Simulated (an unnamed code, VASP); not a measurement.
## EuO: VASP beside the unnamed code

Wanted: the spread between two codes on one cell, functional and k mesh. The cell comes out of the VASP series on this material, whose earlier steps may have relaxed, scaled or displaced it; both programs get it as it stands.

Main program and level: unnamed code; plane waves, with VASP 6.6.1 beside it; relaxation of cell and atoms at PBE and relaxation of cell and atoms at RPBE.

## (1) Starting point

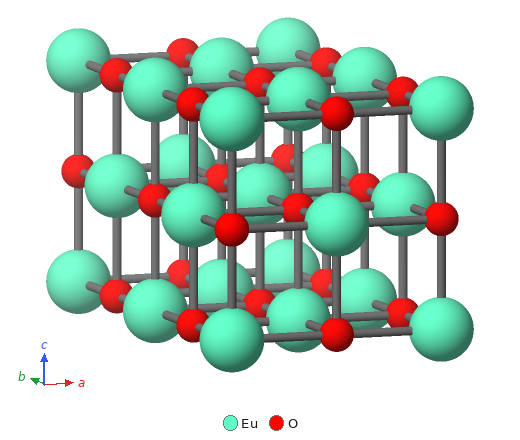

The cell as given, slightly off an axis (europium green, oxygen red). 1×2×1 cells are drawn. This picture shows the conventional cell, with its axes. Some periodic images of atoms are drawn too.

Coordinates:

```cif
data_structure
_symmetry_space_group_name_H-M 'Fm-3m'
_symmetry_Int_Tables_number 225
_cell_length_a 5.0562
_cell_length_b 5.0562
_cell_length_c 5.0562
_cell_angle_alpha 90.000
_cell_angle_beta 90.000
_cell_angle_gamma 90.000
_cell_volume 129.26
loop_
_atom_site_label
_atom_site_type_symbol
_atom_site_symmetry_multiplicity
_atom_site_Wyckoff_symbol
_atom_site_fract_x
_atom_site_fract_y
_atom_site_fract_z
_atom_site_occupancy
Eu1 Eu 4 a 0.00000 0.00000 0.00000 1
O1 O 4 b 0.50000 0.00000 0.00000 1
```

## (2) VASP: relaxation of cell and atoms, PBE

The relaxed volume is the usual yardstick between codes: its relative difference is about their pressure difference at one cell divided by the bulk modulus.

Lines of VASP's logs that name or quote its potential files are left out.

INCAR

```
SYSTEM = EuO
PREC = Accurate
ENCUT = 520
EDIFF = 1E-06
NELM = 150
ISMEAR = 1
SIGMA = 0.15
LREAL = .FALSE.
ALGO = Normal
GGA = PE
NBANDS = 23
ISPIN = 2
MAGMOM = 7 0
LMAXMIX = 6
AMIX = 0.2
BMIX = 1E-04
AMIX_MAG = 0.8
BMIX_MAG = 1E-04
LORBIT = 11
LWAVE = .FALSE.
LCHARG = .FALSE.
KPAR = 4
IBRION = 2
NSW = 50
ISIF = 3
EDIFFG = -0.006
```

POSCAR

```
EuO
1.0
    0.0000000000      2.5280969199      2.5280969199
    2.5280969199      0.0000000000      2.5280969199
    2.5280969199      2.5280969199      0.0000000000
Eu O
1 1
Direct
    0.0000000000      0.0000000000      0.0000000000
    0.5000000000      0.5000000000      0.5000000000
```

KPOINTS

```
Automatic mesh
0
Gamma
16 16 16
0 0 0
```

PAW data sets: Eu and O (PBE family, release 64).

Started as:

```console
$ mpirun -np 4 vasp_std
```

Numbers of over 12 decimals in the logs are rounded to 6 here.

Log:

```text
[banner, memory and clock lines left out]
running    4 mpi-ranks, on    1 nodes
 distrk:  each k-point on    1 cores,    4 groups
 distr:  one band on    1 cores,    1 groups

 POSCAR found type information on POSCAR EuO
 POSCAR found :  2 types and       2 ions
 LDA part: xc-table for (Slater+PW92), standard interpolation
 POSCAR, INCAR and KPOINTS ok, starting setup
 FFT: planning ... GRIDC
 FFT: planning ... GRID_SOFT
 FFT: planning ... GRID
 WAVECAR not read
 entering main loop
       N       E                     dE             d eps       ncg     rms          rms(c)
DAV:   1     0.140634597543E+03    0.14063E+03   -0.88318E+03 18826   0.476E+03
DAV:   2    -0.357158029336E+01   -0.14421E+03   -0.12564E+03 18623   0.413E+02
DAV:   3    -0.187842309471E+02   -0.15213E+02   -0.14837E+02 18184   0.104E+02
DAV:   4    -0.209707992241E+02   -0.21866E+01   -0.21571E+01 25412   0.230E+01
DAV:   5    -0.210188399630E+02   -0.48041E-01   -0.48013E-01 19860   0.529E+00    0.311E+01
DAV:   6    -0.221830453241E+02   -0.11642E+01   -0.43180E+00 21110   0.341E+01    0.228E+01
DAV:   7    -0.220757102250E+02    0.10734E+00   -0.11115E+00 19937   0.135E+01    0.173E+01
DAV:   8    -0.220497533543E+02    0.25957E-01   -0.19148E-01 22582   0.597E+00    0.133E+01
DAV:   9    -0.220489078525E+02    0.84550E-03   -0.14332E-01 21421   0.761E+00    0.578E+00
DAV:  10    -0.220338941893E+02    0.15014E-01   -0.11745E-01 20152   0.675E+00    0.788E-01
DAV:  11    -0.220349672081E+02   -0.10730E-02   -0.78114E-03 21362   0.872E-01    0.396E-01
DAV:  12    -0.220349577899E+02    0.94182E-05   -0.43879E-04 22535   0.183E-01    0.393E-01
DAV:  13    -0.220349514335E+02    0.63565E-05   -0.17361E-05 23268   0.407E-02    0.360E-01
DAV:  14    -0.220348086350E+02    0.14280E-03   -0.41316E-04 18556   0.284E-01    0.210E-01
DAV:  15    -0.220348047286E+02    0.39064E-05   -0.27533E-05 22060   0.654E-02    0.177E-01
DAV:  16    -0.220348073804E+02   -0.26518E-05   -0.53742E-06 20872   0.207E-02    0.887E-02
DAV:  17    -0.220348076951E+02   -0.31474E-06   -0.10040E-05 16215   0.590E-02    0.635E-02
DAV:  18    -0.220348078102E+02   -0.11505E-06   -0.76374E-07 14977   0.945E-03
   1 F= -.22034808E+02 E0= -.22039780E+02  d E =-.220348E+02  mag=     6.9545
 curvature:   0.00 expect dE= 0.000E+00 dE for cont linesearch  0.000E+00
 trial: gam= 0.00000 g(F)=  0.302E-59 g(S)=  0.189E-06 ort = 0.000E+00 (trialstep = 0.100E+01)
 search vector abs. value=  0.189E-06
 reached required accuracy - stopping structural energy minimisation
```

OUTCAR, selected parts (step 2):

```text
ion  position               nearest neighbor table
   1  0.000  0.000  0.000-   2 2.53   2 2.53   2 2.53   2 2.53   2 2.53   2 2.53
   2  0.500  0.500  0.500-   1 2.53   1 2.53   1 2.53   1 2.53   1 2.53   1 2.53

  LATTYP: Found a face centered cubic cell.
 ALAT       =     5.0561938398

 Subroutine GETGRP returns: Found 48 space group operations
 (whereof 48 operations were pure point group operations)

The static configuration has the point symmetry O_h .

 Found    145 irreducible k-points:

   k-points           NKPTS =    145   k-points in BZ     NKDIM =    145   number of bands    NBANDS=     23

   dimension x,y,z NGX =    28 NGY =   28 NGZ =   28
   dimension x,y,z NGXF=    56 NGYF=   56 NGZF=   56

   ENCUT  =  520.0 eV  38.22 Ry    6.18 a.u.   6.65  6.65  6.65*2*pi/ulx,y,z

   NELECT =      23.0000    total number of electrons

 k-points in reciprocal lattice and weights: Automatic mesh
   0.00000000  0.00000000  0.00000000       0.000
   0.06250000  0.00000000  0.00000000       0.002
   0.12500000  0.00000000  0.00000000       0.002
   0.18750000  0.00000000  0.00000000       0.002
   0.25000000  0.00000000  0.00000000       0.002
   0.31250000  0.00000000  0.00000000       0.002
   0.37500000  0.00000000  0.00000000       0.002
   0.43750000  0.00000000  0.00000000       0.002
   0.50000000  0.00000000  0.00000000       0.001
[...]
-0.31250000  0.50000000  0.18750000       0.003
  -0.25000000  0.50000000  0.25000000       0.001

 average (electrostatic) potential at core
       1 -37.9333       2 -71.2420

 E-fermi :   5.0169

 spin component 1
 k-point     1 :       0.0000    0.0000    0.0000
  band No.  band energies     occupation
    ...
      9       4.3405      1.00000
     10       4.8057      1.03149
     11       4.8057      1.03149
     12       4.8057      1.03149
     13       4.8487      1.03357
     14       5.1259      0.03117
     15       5.1259      0.03117
     16       5.1259      0.03117
     17       6.6359     -0.00000
     18       6.6359     -0.00000
    ...

 k-point     2 :       0.0625    0.0000    0.0000
  band No.  band energies     occupation
    ...
      9       4.3336      1.00000
     10       4.7865      1.02604
     11       4.7865      1.02605
     12       4.8061      1.03157
     13       4.9612      0.79117
     14       5.0940      0.12210
     15       5.0940      0.12210
     16       5.1900     -0.03461
     17       6.6537     -0.00000
     18       6.7390     -0.00000
    ...

 k-point     3 :       0.1250    0.0000    0.0000
  band No.  band energies     occupation
    ...
      9       4.3179      1.00000
     10       4.7392      1.01255
     11       4.7392      1.01255
     12       4.8071      1.03182
     13       4.9452      0.85770
     14       5.0189      0.48836
     15       5.0189      0.48835
     16       5.6876     -0.00000
     17       6.7053     -0.00000
     18       7.0268     -0.00000
    ...

 k-point     4 :       0.1875    0.0000    0.0000
  band No.  band energies     occupation
    ...
     11       4.6827      1.00358
     12       4.8086      1.03218
     13       4.8740      1.01945
     14       4.9356      0.89229
     15       4.9356      0.89229
     16       6.4581     -0.00000
     17       6.7914     -0.00000
     18       7.4559     -0.00000
     19       7.4559     -0.00000
     20      10.0663      0.00000
    ...

 k-point     5 :       0.2500    0.0000    0.0000
  band No.  band energies     occupation
    ...
     11       4.6304      1.00082
     12       4.8103      1.03258
     13       4.8179      1.03408
     14       4.8647      1.02656
     15       4.8647      1.02656
     16       6.8960     -0.00000
     17       7.3679     -0.00000
     18       7.9788     -0.00000
     19       7.9788     -0.00000
     20      10.7331      0.00000
    ...

 k-point     6 :       0.3125    0.0000    0.0000
  band No.  band energies     occupation
    ...
     11       4.5883      1.00020
     12       4.7839      1.02525
     13       4.8121      1.03297
     14       4.8125      1.03305
     15       4.8125      1.03305
     16       7.0388     -0.00000
     17       8.3018      0.00000
     18       8.5361      0.00000
     19       8.5361      0.00000
     20      11.4509      0.00000
    ...

  Total        0.0016173      0.0016173      0.0016173      0.0000000      0.0000000     -0.0000000
  in kB        0.0801840      0.0801840      0.0801840      0.0000000      0.0000000     -0.0000000
  external PRESSURE =       0.0801840 kB  Pullay stress =       0.0000000 kB

  energy-cutoff  :      520.00
  volume of cell :       32.32
      direct lattice vectors                 reciprocal lattice vectors
     0.000000000  2.528096920  2.528096920    -0.197777228  0.197777228  0.197777228
     2.528096920  0.000000000  2.528096920     0.197777228 -0.197777228  0.197777228
     2.528096920  2.528096920  0.000000000     0.197777228  0.197777228 -0.197777228

 POSITION                                       TOTAL-FORCE (eV/Angst)
 -----------------------------------------------------------------------------------
      0.00000      0.00000      0.00000        -0.000000      0.000000      0.000000
      2.52810      2.52810      2.52810         0.000000     -0.000000     -0.000000
 -----------------------------------------------------------------------------------
    total drift:                                0.000000      0.000000      0.000000

  FREE ENERGIE OF THE ION-ELECTRON SYSTEM (eV)
  ---------------------------------------------------
  free  energy   TOTEN  =       -22.0348078102 eV

  energy  without entropy=      -22.0497237676  energy(sigma->0) =      -22.03977980

 reached required accuracy - stopping structural energy minimisation

 total charge
# of ion       s       p       d       f       tot
--------------------------------------------------
    1        2.033   5.769   0.429   6.602  14.834
    2        1.556   3.410   0.000   0.000   4.966
--------------------------------------------------
tot          3.589   9.179   0.429   6.602  19.799

 magnetization (x)
# of ion       s       p       d       f       tot
--------------------------------------------------
    1       -0.012  -0.105   0.152   6.544   6.579
    2       -0.005  -0.095   0.000   0.000  -0.100
--------------------------------------------------
tot         -0.017  -0.200   0.152   6.544   6.479

[... 6 further parts left out ...]
```

CONTCAR:

```
EuO
   1.00000000000000
     0.0000000000000000    2.5280969198999999    2.5280969198999999
     2.5280969198999999    0.0000000000000000    2.5280969198999999
     2.5280969198999999    2.5280969198999999    0.0000000000000000
  Eu              O
     1     1
Direct
     0.0000000000000000    0.0000000000000000    0.0000000000000000
     0.5000000000000000    0.5000000000000000    0.5000000000000000
```

The cell holds one magnetic atom, so no antiferromagnetic order fits into it. Without U or exact exchange the f electrons of Eu come out too delocalised, which can shrink the cell and pin f bands at the Fermi level. LASPH is off, so gradient terms of the non-spherical density inside the spheres are left out; for open d or f shells this can shift gaps and moments. Oxides and halides of Eu are often magnetic insulators, and a metal at this level, without U or exact exchange, may be an artefact. The run keeps the 48 symmetry operations of its start, so it cannot find a distortion of lower symmetry.

[end of part 1 of 2]

[Lines on the potential files, build, host, timing and source positions are cut from VASP's logs without a mark.]

[Logs are printed without paths, hosts, clocks, repeated set-up lines and the standing remarks that a program may print on its own settings, such as how far it seeks lower states.]

[Hosts, paths, dates, database ids (printed as entryN), source tags and the programs' standing remarks are cut or masked in the printed files.]
